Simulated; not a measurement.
# C₂H₃NO: single points with varied inputs, part 2 of 2

Gaussian basis; the settings change from run to run. The steps go on from the part before.

## 7. B3LYP5/x2c-TZVPPall

This run has charge +1, multiplicity 2.

Input file in.yaml:

```yaml
crystal:
  periodic: [false, false, false]
  atoms:
    - {symbol: N, position_ang: [-0.577509, 1.461705, -0.134949]}
    - {symbol: C, position_ang: [-0.118437, 0.196795, -0.019163]}
    - {symbol: C, position_ang: [0.377628, -0.892684, 0.066457]}
    - {symbol: O, position_ang: [0.783568, -2.133936, 0.184948]}
    - {symbol: H, position_ang: [-1.182788, 1.622337, -0.926115]}
    - {symbol: H, position_ang: [-0.961100, 1.852923, 0.712301]}
    - {symbol: H, position_ang: [1.739936, -2.175239, 0.070821]}
basis:
  gaussian: {orbitals: x2c-TZVPPall}
total_charge: 1
magnetization: {spin_polarized: true, initial_magnetization: 1}
hamiltonian: {xc: {name: B3LYP5}}
output: {forces: true}
```

Started as:

```sh
$ dft run in.yaml --threads 2 --pin off --events-out ev --progress --plain --max-ram 4352MiB
```

The program printed:

```text
Functional definition: B3LYP5
  name "B3LYP5"
  cite "Stephens, Devlin, Chabalowski & Frisch, J. Phys. Chem. 98, 11623 (1994) doi:10.1021/j100096a001"
  cite "Becke, Phys. Rev. A 38, 3098 (1988) doi:10.1103/PhysRevA.38.3098"
  cite "Lee, Yang & Parr, Phys. Rev. B 37, 785 (1988) doi:10.1103/PhysRevB.37.785"
  cite "Vosko, Wilk & Nusair, Can. J. Phys. 58, 1200 (1980) doi:10.1139/p80-159"
  parameter a0 = 0.2
  parameter ax = 0.72
  parameter ac = 0.81
  exchange = (1 - a0 - ax)*slater_x + ax*b88_x + a0*exact_x
  correlation = (1 - ac)*vwn5_c + ac*lyp_c
843 factors; their error is unknown
mean field evaluation 1: about -5640.5577 eV, gradient 5.5e1 eV
mean field evaluation 2: about -5635.4036 eV, gradient 6.7e1 eV
mean field evaluation 4: about -5651.1611 eV, gradient 2.5e0 eV
mean field evaluation 8: about -5651.2008 eV, gradient 2.9e-1 eV
mean field evaluation 16: about -5651.2011 eV, gradient 4.5e-4 eV
mean field -5651.20112573 eV, -207.6778108490 hartree, gradient 1.2e-5 eV, S^2 0.757915; 2 other end points of the search recorded, 0 dependent functions left out
the calculation of the forces begins
reference -5651.20132415 eV, -207.6778181405 hartree; 15, 14 occupied and 151, 152 virtual orbitals, 843 factors
Total energy: -5651.20132415 eV, -207.6778181405 hartree
Relativity: scalar
Atom 0 at    -0.577509     1.461705    -0.134949 Å, force    -0.067372    -3.357965     0.475592 eV/Å
Atom 1 at    -0.118437     0.196795    -0.019163 Å, force    -1.613940     4.873659    -0.466998 eV/Å
Atom 2 at     0.377628    -0.892684     0.066457 Å, force     1.633031    -4.619625     0.428947 eV/Å
Atom 3 at     0.783568    -2.133936     0.184948 Å, force    -1.066141     2.575496    -0.238409 eV/Å
Atom 4 at    -1.182788     1.622337    -0.926115 Å, force     0.152438     0.389816    -0.702405 eV/Å
Atom 5 at    -0.961100     1.852923     0.712301 Å, force     0.327912     0.569738     0.508553 eV/Å
Atom 6 at     1.739936    -2.175239     0.070821 Å, force     0.634073    -0.431120    -0.005280 eV/Å
Dipole moment:    -0.066771     0.512485    -0.059293 e Å
```

Run time: 3.8 s. Hardware: 2 threads of Intel Xeon Platinum 8488C, shared host; peak memory 0.35 GiB.

Largest force 5.155 eV/Å, ⟨S²⟩ 0.758.

## 8. B97M-V/cc-pVTZ-DK

Set apart from the defaults: atoms shaken by 0.03 Å.

Input file in.yaml:

```yaml
crystal:
  periodic: [false, false, false]
  atoms:
    - {symbol: N, position_ang: [-0.628595, 1.489445, -0.128833]}
    - {symbol: C, position_ang: [-0.096584, 0.241824, -0.030245]}
    - {symbol: C, position_ang: [0.368364, -0.842687, 0.098017]}
    - {symbol: O, position_ang: [0.804674, -2.114917, 0.151180]}
    - {symbol: H, position_ang: [-1.161086, 1.647672, -0.898204]}
    - {symbol: H, position_ang: [-1.019165, 1.845276, 0.678379]}
    - {symbol: H, position_ang: [1.665831, -2.166218, 0.044256]}
basis:
  gaussian: {orbitals: cc-pVTZ-DK}
hamiltonian: {xc: {name: B97M-V}}
```

The command is unchanged.

The program printed:

```text
Functional definition: B97M-V
  name "B97M-V"
  cite "Mardirossian & Head-Gordon, J. Chem. Phys. 142, 074111 (2015) doi:10.1063/1.4907719"
  cite "Becke, J. Chem. Phys. 107, 8554 (1997) doi:10.1063/1.475007"
  cite "Vydrov & Van Voorhis, J. Chem. Phys. 133, 244103 (2010) doi:10.1063/1.3521275"
  # Of w^i u^j: cxij and so on, Table III.
  parameter cx00 = 1.000
  parameter cx01 = 1.308
  parameter cx02 = 1.901
  parameter cx10 = 0.416
  parameter cx11 = 3.070
  parameter css00 = 1.000
  parameter css02 = -1.855
  parameter css10 = -5.668
  parameter css32 = -20.497
  parameter css42 = -20.364
  parameter cos00 = 1.000
  parameter cos01 = 1.573
  parameter cos03 = -6.298
  parameter cos10 = 2.535
  parameter cos32 = -6.427
  parameter b = 6.0
  parameter c = 0.01
  gx(w, u) = cx00 + cx01*u + cx02*u^2 + (cx10 + cx11*u)*w
  gss(w, u) = css00 + css02*u^2 + css10*w + (css32*w^3 + css42*w^4)*u^2
  gos(w, u) = cos00 + cos01*u + cos03*u^3 + cos10*w + cos32*w^3*u^2
  exchange = spin_sum(e_x_unif_s*gx(b97_w, b97_u_x))
  correlation = spin_sum(e_c_pw_mod_same_spin*gss(b97_w, b97_u_same))
      + integral(e_c_pw_mod_opposite_spin*gos(b97_w_opposite, b97_u_opposite)) + vv10(b, c)
855 factors; their error is unknown
mean field evaluation 1: about -5653.0266 eV, gradient 6.4e1 eV
mean field evaluation 2: about -5649.5913 eV, gradient 7.5e1 eV
mean field evaluation 4: about -5660.7441 eV, gradient 6.8e0 eV
mean field evaluation 8: about -5660.8415 eV, gradient 1.8e-1 eV
mean field evaluation 16: about -5660.8234 eV, gradient 9.0e-5 eV
mean field -5660.82339721 eV, -208.0314228035 hartree, gradient 3.3e-5 eV, S^2 0.000000; 0 other end points of the search recorded, 0 dependent functions left out
reference -5660.82344024 eV, -208.0314243848 hartree; 15, 15 occupied and 147, 147 virtual orbitals, 855 factors
Total energy: -5660.82344024 eV, -208.0314243848 hartree
Relativity: scalar
```

It took 3 s on 2 threads of Intel Xeon Platinum 8488C, shared host.

## 9. PBE-QIDH/def2-SVP

Options: charge -1, multiplicity 2, finite nuclei, the search for lower states set to light.

Input file in.yaml:

```yaml
crystal:
  periodic: [false, false, false]
  atoms:
    - {symbol: N, position_ang: [-0.577509, 1.461705, -0.134949]}
    - {symbol: C, position_ang: [-0.118437, 0.196795, -0.019163]}
    - {symbol: C, position_ang: [0.377628, -0.892684, 0.066457]}
    - {symbol: O, position_ang: [0.783568, -2.133936, 0.184948]}
    - {symbol: H, position_ang: [-1.182788, 1.622337, -0.926115]}
    - {symbol: H, position_ang: [-0.961100, 1.852923, 0.712301]}
    - {symbol: H, position_ang: [1.739936, -2.175239, 0.070821]}
basis:
  gaussian: {orbitals: def2-SVP, nuclear_model: gaussian}
total_charge: -1
magnetization: {spin_polarized: true, initial_magnetization: 1}
hamiltonian: {xc: {name: PBE-QIDH}}
scf: {lower_state_search: light}
```

Launched as before.

The program printed:

```text
Functional definition: PBE-QIDH
  name "PBE-QIDH"
  cite "Brémond, Sancho-García, Pérez-Jiménez & Adamo, J. Chem. Phys. 141, 031101 (2014) doi:10.1063/1.4890314"
  cite "Perdew, Burke & Ernzerhof, Phys. Rev. Lett. 77, 3865 (1996) doi:10.1103/PhysRevLett.77.3865"
  parameter a = 3^(-1/3)
  parameter c = 1/3
  exchange = (1 - a)*pbe_x + a*exact_x
  correlation = (1 - c)*pbe_c + c*(mp2_os + mp2_ss)
721 factors; integrals over basis functions are off by at most 1.4e-3 eV
mean field evaluation 1: about -5632.2460 eV, gradient 1.7e1 eV
mean field evaluation 2: about -5632.2501 eV, gradient 1.7e1 eV
mean field evaluation 4: about -5633.8707 eV, gradient 4.4e0 eV
mean field evaluation 8: about -5634.0116 eV, gradient 6.5e-1 eV
mean field evaluation 16: about -5634.3675 eV, gradient 2.3e-2 eV
a density is far from that of the atoms, so the factors are made again for it
784 factors; integrals over basis functions are off by at most 1.2e-3 eV
mean field evaluation 32: about -5633.9884 eV, gradient 1.0e0 eV
mean field -5634.36750270 eV, -207.0591866127 hartree, gradient 3.0e-6 eV, S^2 0.752223; 4 other end points of the search recorded, 0 dependent functions left out
4 core orbitals not correlated: weight in the atoms' cores, before any rotation towards them, 1.000 or more for the frozen orbitals, at most 0.000 for the correlated occupied ones
reference -5634.36751329 eV, -207.0591870021 hartree; 12, 11 occupied and 55, 56 virtual orbitals, 784 factors
second order -18.84892077 eV of doubles, -0.00000000 eV of singles
Total energy: -5640.65048689 eV, -207.2900820228 hartree
```

It took 3 s on 2 threads of Intel Xeon Platinum 8488C, shared host.

⟨S²⟩ 0.752.

## 10. r2SCANh/def2-SVPD

Options: charge +1, multiplicity 2, atoms shaken by 0.03 Å, a grid of angular degree 23, high accuracy.

Input file in.yaml:

```yaml
crystal:
  periodic: [false, false, false]
  atoms:
    - {symbol: N, position_ang: [-0.545495, 1.466000, -0.174586]}
    - {symbol: C, position_ang: [-0.063244, 0.204805, -0.008344]}
    - {symbol: C, position_ang: [0.393378, -0.863382, 0.109361]}
    - {symbol: O, position_ang: [0.807173, -2.110025, 0.157887]}
    - {symbol: H, position_ang: [-1.174215, 1.645166, -0.931279]}
    - {symbol: H, position_ang: [-0.979239, 1.890896, 0.625934]}
    - {symbol: H, position_ang: [1.753955, -2.240734, 0.062188]}
basis:
  gaussian: {orbitals: def2-SVPD, final_grid: {core_spheres: 8, valence_spheres: 7, degree: 23}}
total_charge: 1
magnetization: {spin_polarized: true, initial_magnetization: 1}
hamiltonian: {xc: {name: r2SCANh}}
accuracy: high
output: {forces: true}
```

Same command.

The program printed:

```text
Functional definition: r2SCANh
  name "r2SCANh"
  cite "Bursch, Neugebauer, Ehlert & Grimme, J. Chem. Phys. 156, 134105 (2022) doi:10.1063/5.0086040"
  cite "Furness, Kaplan, Ning, Perdew & Sun, J. Phys. Chem. Lett. 11, 8208 (2020) doi:10.1021/acs.jpclett.0c02405"
  cite "Furness, Kaplan, Ning, Perdew & Sun, J. Phys. Chem. Lett. 11, 9248 (2020) doi:10.1021/acs.jpclett.0c03077"
  parent r2scan
  parameter a = 0.1
  parameter k0 = 0.174
  parameter k1 = 0.065
  parameter a1 = 4.9479
  exchange = (1 - a)*r2scan_x(k0 = k0, k1 = k1, a1 = a1) + a*exact_x
  correlation = r2scan_c
2100 factors; integrals over basis functions are off by at most 3.6e-9 eV
mean field evaluation 1: about -5632.1496 eV, gradient 4.7e1 eV
mean field evaluation 2: about -5626.6351 eV, gradient 6.1e1 eV
mean field evaluation 4: about -5640.7558 eV, gradient 3.3e0 eV
mean field evaluation 8: about -5640.8810 eV, gradient 7.1e-1 eV
mean field evaluation 16: about -5640.8840 eV, gradient 1.3e-3 eV
mean field evaluation 32: about -5640.8840 eV, gradient 3.1e-7 eV
mean field -5640.88396942 eV, -207.2986623479 hartree, gradient 7.5e-8 eV, S^2 0.761139; 2 other end points of the search recorded, 0 dependent functions left out
the calculation of the forces begins
reference -5640.88397397 eV, -207.2986625149 hartree; 15, 14 occupied and 92, 93 virtual orbitals, 2100 factors
Total energy: -5640.88397397 eV, -207.2986625149 hartree
Atom 0 at    -0.545495     1.466000    -0.174586 Å, force     0.279864    -3.633223     1.048703 eV/Å
Atom 1 at    -0.063244     0.204805    -0.008344 Å, force    -4.087842    10.251319    -1.267211 eV/Å
Atom 2 at     0.393378    -0.863382     0.109361 Å, force     4.295677   -10.174168     0.553449 eV/Å
Atom 3 at     0.807173    -2.110025     0.157887 Å, force    -1.725849     2.993652     0.071927 eV/Å
Atom 4 at    -1.174215     1.645166    -0.931279 Å, force     0.039380     0.039397    -1.579333 eV/Å
Atom 5 at    -0.979239     1.890896     0.625934 Å, force     0.507506     0.599094     1.166497 eV/Å
Atom 6 at     1.753955    -2.240734     0.062188 Å, force     0.691265    -0.076070     0.005968 eV/Å
Dipole moment:    -0.089919     0.521146    -0.063512 e Å
```

Run time: 4.7 s. Hardware: 2 threads of Intel Xeon Platinum 8488C, shared host; peak memory 0.42 GiB.

Largest force 11.109 eV/Å, ⟨S²⟩ 0.761.

## 11. All runs side by side

```tsv
level	charge	multiplicity	geometry	functions	energy (eV)	time
r2SCAN50/cc-pVTZ-DK	0	3	relaxed	162	-5651.813	13 s
B2PLYP/aug-cc-pVTZ	0	1	relaxed	253	-5655.217	6.5 s
B97/ANO-RCC-VTZP	0	1	shaken	162	-5659.820	2.5 s
r2SCANh/def2-TZVPP	0	3	relaxed	166	-5650.604	32 s
PBE0-DH/aug-pcseg-2	0	1	scaled	253	-5649.983	22 s
B3LYP5/x2c-TZVPPall	1	2	relaxed	166	-5651.201	3.8 s
B97M-V/cc-pVTZ-DK	0	1	shaken	162	-5660.823	3 s
PBE-QIDH/def2-SVP	-1	2	relaxed	71	-5640.650	3 s
r2SCANh/def2-SVPD	1	2	shaken	107	-5640.884	4.7 s
```

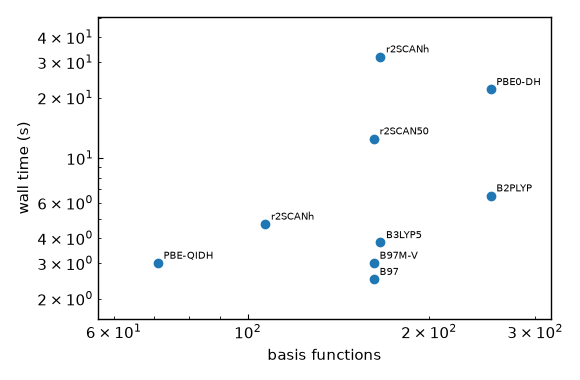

Wall time against the number of basis functions (shared host).

## 12. Outcome

The summary covers parts 1 to 2.

```
quantity                     value
    runs                         9
quickest   B97/ANO-RCC-VTZP, 2.5 s
 slowest  r2SCANh/def2-TZVPP, 32 s
```

**Reading.** The runs differ in state or geometry as well as level, so their energies can't be set against each other. r2SCANh/def2-TZVPP took 13 times as long as B97/ANO-RCC-VTZP. The jobs differ in tasks and options as well as level.
